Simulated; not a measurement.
# Collinear magnetic orders of GdY3, part 2 of 2

A self-consistent run ends on one state, which hangs on the start. Several orders of GdY3 are therefore started and their energies compared.

Plane-wave spin-polarised DFT; first run at LDA with U = 4.8 eV on Gd f; each input names its own settings.

So far, largest site moment (μB): step 2 (run 1 (ferro +)) 7.32; step 3 (order 2, typed as antiferro q=(0,0,1/2) +−) 7.37.

In doubt: couplings from runs with rigid moments are approximate, which bears on exchange couplings and what follows from them.

## 4. Run 3 (antiferro q=(0,1/2,1/2) +−)

Level of this step: LDA with U = 4.8 eV on Gd f; plane-wave spin-polarised DFT, collinear, default PAW files, self-consistent single point.

A self-consistent run from these starting moments shows which magnetic state they lead to.

This order needs a doubled cell of 8 atoms.

This run holds the same structure in another cell (b 5.101 → 10.202 Å, c 10.202 → 7.214 Å, α 90.0 → 45.0°).

Contents of input.yaml:

```yaml
crystal:
  lattice:
    - [5.1009081133, 0.0, 0.0]
    - [0.0, 10.2018162266, 0.0]
    - [0.0, 5.1009081133, 5.1009081133]
  atoms:
    - { symbol: "Y", position: [0.5, 0.75, 0.5] }
    - { symbol: "Y", position: [0.5, 0.25, 0.5] }
    - { symbol: "Y", position: [0.0, 0.0, 0.5] }
    - { symbol: "Y", position: [0.0, 0.5, 0.5] }
    - { symbol: "Y", position: [0.5, 0.25, 0.0] }
    - { symbol: "Y", position: [0.5, 0.75, 0.0] }
    - { symbol: Gd, position: [0.0, 0.0, 0.0], spin: 7.0 }
    - { symbol: Gd, position: [0.0, 0.5, 0.0], spin: -7.0 }
magnetization:
  spin_polarized: true
kpoints:
  mp_grid: { grid: [10, 5, 10] }
hamiltonian:
  xc: lda
  hubbard: { sites: [{ species: Gd, l: f, u_eff: 4.8 }] }
scf:
  occupations: { method: fermi_dirac, width: 0.05 }
checkpoint:
  write: ground.run
  compress: false
  write_wavefunctions: false
  write_every: 100000
```

Run with:

```sh
dft run input.yaml --threads 2 --pin off --max-ram 5120MiB --backend cpu --events-out ev --progress --plain --runs-dir out
```

Numbers of over 12 decimals in the logs are rounded to 6 here.

What it wrote:

```text
[...]
Crystal: 8 atoms, lattice volume = 265.444 Å³
Basis set: ecut = 420 eV, 5177 PW (Γ)
Bands: 70, of which v1, the nominal top of the filled ones, is band 51 counted from 1 (50 counted from 0)
Symmetry: 16 space group operations
[...]
k-points: 72 of 500
[...]
Starting moments: Σ|m| = 14 μB on 2 of 8 sites
[...]
Free energy (F): -40726.314638 eV
[...]
Internal energy: -40726.215910 eV  (E = F + TS)
E sigma→0 (E₀):  -40726.265274 eV
Entropy (-TS):   -0.098729 eV (-12.341 meV/atom)
Fermi energy:    9.764119 eV
[...]
Occupation matrices written to <dir>
[key lines of the parts left out:]
SCF converged after 10 iterations
Magnetization: 0.0000 μB (51.0000 up, 51.0000 down)
```

The job ended after 74 s (2 threads of Arm Neoverse V2, shared host; peak memory 2.3 GiB).

Site moment by atom:

```tsv
atom	site moment (μB)
Y1	0.00
Y2	0.00
Y3	0.00
Y4	0.00
Y5	0.00
Y6	0.00
Gd7	7.38
Gd8	-7.38
```

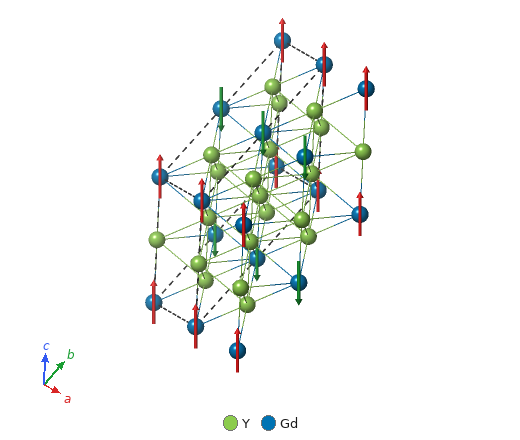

Site moment as arrows, the longest 7.38 μB. Up and down stand for the sign. Arrows give size and sign along the axis of quantisation, drawn up and down the page. The two directions have two colours. 2×1×1 cells are drawn. Some periodic images of atoms are drawn too.

The run ends antiferromagnetic, with moments up to 7.38 μB, 3.80 meV an atom below the first run in free energy.

## 5. Order 4, typed as antiferro q=(1/2,1/2,1/2) +−

This order needs a doubled cell of 8 atoms.

This run holds the same structure in another cell (a 5.101 → 10.202 Å, b 10.202 → 7.214 Å, α 45.0 → 60.0°, β 90.0 → 45.0°, γ 90.0 → 45.0°).

input.yaml, the sections that differ from step 4:

```yaml
crystal:
  lattice:
    - [10.2018162266, 0.0, 0.0]
    - [5.1009081133, 5.1009081133, 0.0]
    - [5.1009081133, 0.0, 5.1009081133]
  atoms:
    - { symbol: "Y", position: [0.0, 0.0, 0.5] }
    - { symbol: "Y", position: [0.5, 0.0, 0.5] }
    - { symbol: "Y", position: [0.5, 0.5, 0.5] }
    - { symbol: "Y", position: [0.0, 0.5, 0.5] }
    - { symbol: "Y", position: [0.0, 0.5, 0.0] }
    - { symbol: "Y", position: [0.5, 0.5, 0.0] }
    - { symbol: Gd, position: [0.0, 0.0, 0.0], spin: 7.0 }
    - { symbol: Gd, position: [0.5, 0.0, 0.0], spin: -7.0 }
kpoints:
  mp_grid: { grid: [5, 10, 10] }
# magnetization, hamiltonian, scf, checkpoint: as in step 4
```

What it wrote:

```text
[...]
Crystal: 8 atoms, lattice volume = 265.444 Å³
Basis set: ecut = 420 eV, 5065 PW (Γ)
Bands: 70, of which v1, the nominal top of the filled ones, is band 51 counted from 1 (50 counted from 0)
Symmetry: 48 space group operations
[...]
k-points: 28 of 500
[...]
Starting moments: Σ|m| = 14 μB on 2 of 8 sites
[...]
Free energy (F): -40726.298595 eV
[...]
Internal energy: -40726.196852 eV  (E = F + TS)
E sigma→0 (E₀):  -40726.247723 eV
Entropy (-TS):   -0.101743 eV (-12.718 meV/atom)
Fermi energy:    9.761703 eV
[...]
Occupation matrices written to <dir>
[key lines of the parts left out:]
SCF converged after 10 iterations
Magnetization: 0.0000 μB (51.0000 up, 51.0000 down)
```

Wall time 27 s (2 threads); peak memory 1.3 GiB.

The run ends antiferromagnetic, with moments up to 7.34 μB, 1.80 meV an atom below the first run in free energy.

## 6. The states side by side

Lowest of the starts tried; no proof of the ground state. Ranking, by row:

```tsv
typed order	final state	order kept	energy over the lowest (meV an atom)	energy (meV a magnetic atom)	largest moment (μB)	net moment (μB a cell)	atoms
antiferro q=(0,1/2,1/2) +-	antiferromagnetic	yes	0	0	7.379	0	8
antiferro q=(0,0,1/2) +-	antiferromagnetic	yes	0.647	2.588	7.368	0	8
antiferro q=(1/2,1/2,1/2) +-	antiferromagnetic	yes	2.005	8.022	7.344	0	8
ferro +	ferromagnetic	yes	3.802	15.21	7.317	7.573	4
```

## 7. Check by the couplings

Couplings from a run on the lowest state (rigid moments), for some of the shells:

```tsv
pair	distance (Å)	mean J (meV)	range within the shell (meV)
Gd–Gd	5.10	-0.583	0.066
Gd–Gd	7.21	-0.286	0.014
Gd–Gd	8.84	-0.0294	0
```

With E = −Σ J e·e over ordered pairs, summed pair by pair out to 10.20 Å, the orders cost (meV a magnetic atom):

```tsv
typed order	self-consistent	from the couplings
antiferro q=(0,1/2,1/2) +-	0.0	0.0
antiferro q=(0,0,1/2) +-	2.6	2.1
antiferro q=(1/2,1/2,1/2) +-	8.0	2.0
ferro +	15.2	9.5
```

## 8. What came out

* lowest state found: antiferromagnetic (typed antiferro q=(0,1/2,1/2) +−)
* largest site moment in that state: 7.38 μB
* net moment a cell in that state: 0 μB
* next state: antiferromagnetic, 2.59 meV a magnetic atom higher

Of the runs that finished, the antiferromagnetic state from the start «antiferro q=(0,1/2,1/2) +−» lies lowest, with moments up to 7.38 μB, 2.6 meV a magnetic atom below the next, another antiferromagnetic state. The moments on Gd change by no more than 1 % between the orders, so they keep their size. The couplings rank the orders otherwise than the self-consistent runs; why was not tested.

To bear in mind: Only free energies at a smearing of 0.05 eV are compared; with states at the Fermi level the differences shift at zero width. Only the starts of this study were tried, which is no proof of the ground state: further patterns and wavevectors are not in the ranking. The cell is a computed entry of a database, at its computed volume; whether it is the phase that this substance takes at low temperature was not checked, so the results belong to this structure alone. The 4f shell is half filled, so it carries no orbital moment to first order.

[Logs and program files are shortened in this print: banners, set-up blocks, solver, clock and traceback lines can be left out without a mark of their own.]

[Logs are printed without paths, hosts, clocks, repeated set-up lines and the standing remarks that a program may print on its own settings, such as how far it seeks lower states.]

[Hosts, paths, dates, database ids (printed as entryN), source tags and the programs' standing remarks are cut or masked in the printed files.]

[Where a cell is said to come from a database of computed structures, the database is the Materials Project.]
